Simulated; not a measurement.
# BiPd: Eliashberg function

Sobolevskite (BiPd) in the hexagonal space group P6₃/mmc; a = 4.258 Å and c = 5.624 Å. Computed with PBEsol: phonons by linear response on 3 × 3 × 2 wavevectors and couplings interpolated to a 24 × 24 × 12 mesh, at the computed lattice constants.

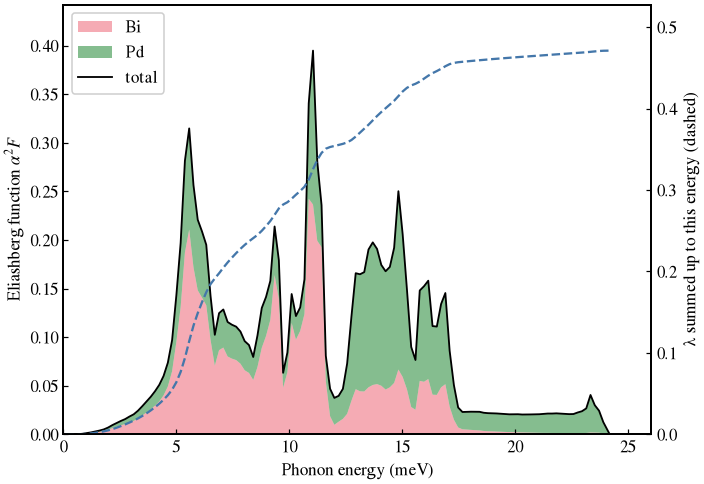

α²F counts the phonons at each energy, weighted by how strongly they scatter electrons at the Fermi level; λ is twice the integral of α²F(ω)/ω. The dashed line ends at λ = 0.47. Phonons under 8.2 meV supply half of it. Bi accounts for 59 % of λ. The logarithmic mean of the phonon energies, weighted by the coupling, is 8.1 meV. With μ* = 0.1 for the Coulomb repulsion the Allen–Dynes formula turns these numbers into a superconducting transition near 0.9 K, an estimate that depends strongly on λ and μ*. Halving the mesh of the coupling within this run changes λ by 3 %, so it is settled no better than that.

Spin–orbit coupling is left out; with Bi in the crystal it can change these values noticeably.

Measured cost: 1.8 min on 1 × NVIDIA GB200 (shared by up to 2 runs) with 16 threads of Arm Neoverse V2, shared host (DFPT phonons and electron-phonon coupling, PBEsol, BiPd, 4 atoms, k-mesh 15×15×10, cutoff 420 eV, q-mesh 3×3×2, dense mesh 24×24×12).
